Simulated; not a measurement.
**LaP: 6 runs along one coordinate**

System: LaP (2 atoms in the cell).
Method: Kohn-Sham DFT of a periodic cell, PBEsol, built-in PAW, no spin polarisation.

The 6 runs differ only in the geometry, by a strain of the cell at fixed fractional positions. Against run 4, the strain is εxx = −0.01 η, εxy = η and εyy = −0.01 η. The structure derives from an entry of the Crystallography Open Database.

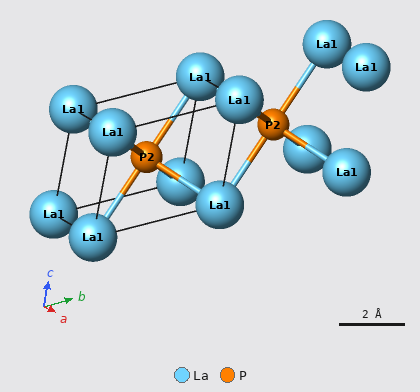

Figure 1. The structure of run 4 (ball-and-stick view of the reduced cell, repeated 1 × 2 × 1, seen slightly off an axis; atoms are numbered from 1 in the order of the input).

**Input of run 4**
```yaml
crystal:
  lattice:
    - [0.0150625, 3.0125, 3.0125]
    - [3.0125, 0.0150625, 3.0125]
    - [3.0275625, 3.0275625, 0.0]
  atoms:
    - { symbol: La, position: [0.0, 0.0, 0.0] }
    - { symbol: P, position: [0.5, 0.5, 0.5] }
hamiltonian:
  xc: pbesol
  pseudopotentials: { kind: paw }
kpoints:
  mp_grid: { grid: [7, 7, 7] }
scf:
  occupations: { method: fermi_dirac, width: 0.05 }
output:
  forces: true
  stress: true
  eigenvalues: true
```

Command:
```bash
dft run input.yaml --threads 2 --pin off --max-ram 5632MiB --backend cpu --events-out ev --progress --plain --runs-dir out
```

Lattice vectors (Å) and fractional positions of run 4:
```
   0.015062    3.012500    3.012500
   3.012500    0.015062    3.012500
   3.027563    3.027563    0.000000
La  0.000000  0.000000  0.000000
P   0.500000  0.500000  0.500000
```

Run 3 differs from it as follows:
```diff
-    - [0.0150625, 3.0125, 3.0125]
-    - [3.0125, 0.0150625, 3.0125]
-    - [3.0275625, 3.0275625, 0.0]
+    - [0.0, 3.0125, 3.0125]
+    - [3.0125, 0.0, 3.0125]
+    - [3.0125, 3.0125, 0.0]
```

**Results, with one run withheld**

| run | strain parameter η (%) | free energy per atom, from the lowest run given (meV) | pressure (GPa) |
| --- | --- | --- | --- |
| 1 | −1.5000 | 0.81 | −1.72 |
| 2 | −1.0000 | 0.00 | −1.72 |
| 3 | −0.5000 | ? | ? |
| 4 | 0.0000 | 0.00 | −1.72 |
| 5 | 0.5000 | 0.81 | −1.72 |
| 6 | 1.5000 | 4.04 | −1.74 |

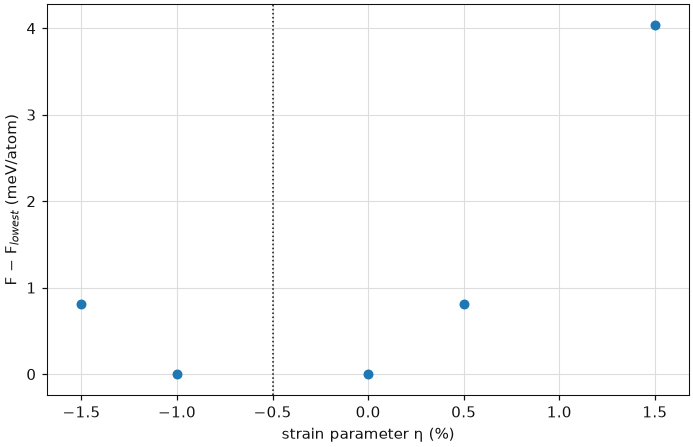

Figure 2. Free energy per atom of the runs given; the dotted line marks run 3.

Fit the runs given and predict run 3.

A cubic polynomial in the coordinate, fitted to the 5 runs given, misses them by under 0.01 meV per atom. With x = η + 0.1000, it reads F = −0.096701 + 0.86424 x + 1.078 x² − 0.0014035 x³ (meV per atom). At run 3 it gives −0.27 meV per atom, and the run itself gives −0.27. The fit has its minimum at η = −0.5005 %.

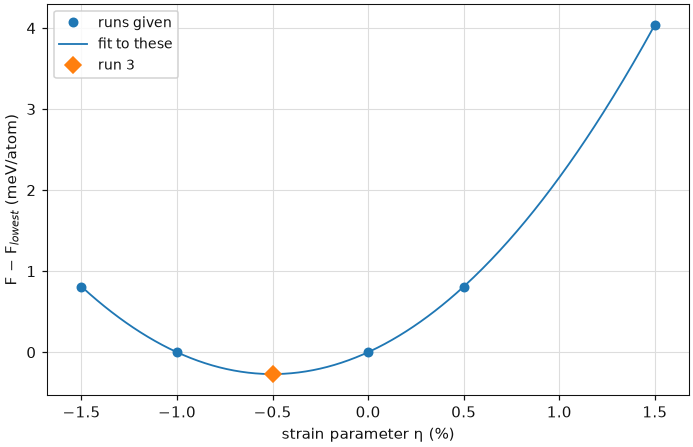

Figure 3. The fit and the withheld run.

**Output, shortened to warnings, some set-up lines, iterations and results (run 3)**
```
Basis set: ecut = 420 eV, 1067 PW (Γ), exchange–correlation on 60×60×60 points (8 copies of the dense FFT grid, shifted against one another)
Symmetry: 48 space group operations
k-points: 20 of 343
Initial density: superposition of atomic densities (neutral atoms: chi_scale 0, normalization atom), corrected by the library's trained network
[...]
SCF iter   1: F=—  HF=-6904.427677 eV  |F-HF|=—  |Δ(HF+E_count)|=         —  Δρ=3.44e-3  dr2=1.25e-2  ethr=1.77e-3  ⟨swp⟩=5.2  Hψ=1313  notcnv=0
SCF iter   2: F=—  HF=-6904.424441 eV  |F-HF|=—  |Δ(HF+E_count)|=   3.24e-3  Δρ=1.52e-3  dr2=2.33e-3  ethr=7.79e-5  ⟨swp⟩=2.3  Hψ=572  notcnv=0
SCF iter   3: F=—  HF=-6904.423803 eV  |F-HF|=—  |Δ(HF+E_count)|=   6.38e-4  Δρ=6.04e-4  dr2=1.57e-4  ethr=1.45e-5  ⟨swp⟩=2.0  Hψ=428  notcnv=0
SCF iter   4: F=—  HF=-6904.423811 eV  |F-HF|=—  |Δ(HF+E_count)|=   8.13e-6  Δρ=2.18e-4  dr2=1.31e-5  ethr=9.79e-7  ⟨swp⟩=2.4  Hψ=314  notcnv=0
SCF iter   5: F=—  HF=-6904.423811 eV  |F-HF|=—  |Δ(HF+E_count)|=   7.23e-7  Δρ=1.71e-5  dr2=9.75e-8  ethr=8.20e-8  ⟨swp⟩=1.7  Hψ=332  notcnv=0
SCF iter   6: F=-6904.423811 eV  HF=-6904.423811 eV  |F-HF|=1.27e-9  |Δ(HF+E_count)|=   3.77e-8  Δρ=1.61e-6  dr2=1.87e-9  ethr=6.09e-10  ⟨swp⟩=4.8  Hψ=1369  notcnv=0
SCF 1 converged in 6 iterations: F = -6904.423811 eV  dr2 = 1.87e-9
SCF converged after 6 iterations
Free energy (F): -6904.423811 eV
Harris-Foulkes:  -6904.423811 eV  (|F-HF|=1.27e-9)
Internal energy: -6904.420446 eV  (E = F + TS)
E sigma→0 (E₀):  -6904.422128 eV
Entropy (-TS):   -0.003365 eV (-1.682 meV/atom)
Fermi energy:    8.842076 eV
--- Per-component energies (eV) ---
  E_band       = -39.083473
  E_kinetic    = 261.000315
  E_local      = -392.415734  (includes V_loc(G=0)·N_el)
  E_nonlocal   = 131.533365
  E_hartree    = 120.881117
  E_xc         = -199.312589
  E_vxc        = -207.829315  (∫ρ·V_xc dr)
  E_paw        = -5883.163100  (= ΣΔE_a)
  E_vpaw       = -73.134736  (= ΣTr[D̂ρ^β])
  E_aug_tail   = 0.000003  (compensation charges beyond the density's cutoff)
  E_ewald      = -943.159428
  E_core_change = 0.215606  (= ΣΔE_core)
  E_smearing   = -0.003365  (= −TS)
  E_closure    = -0.000000  (closes the sum)
  Σ components = -6904.423811   (vs F -6904.423811, Δ=0.00e0)
--- Forces (eV/Å), atoms counted from 1 ---
  atom   1  La    -0.00000000     0.00000000     0.00000000
  atom   2  P      0.00000000     0.00000000     0.00000000
  max |Σ_I F_I| component: 1.05e-30 eV/Å
--- Stress (GPa, compression-positive) ---
       -1.716999       0.000000       0.000000
        0.000000      -1.716999      -0.000000
       -0.000000      -0.000000      -1.716999
  P = ⅓ Tr σ = -1.7170 GPa (-17.170 kbar)
```

Cost: 6 timed runs behind this (PBEsol single point; inputs of 2 atoms) needed 0.71 to 1.5 s of wall time each (median 1.5 s), on 2 threads of Arm Neoverse V2. The hosts were shared, and the program was a development build.
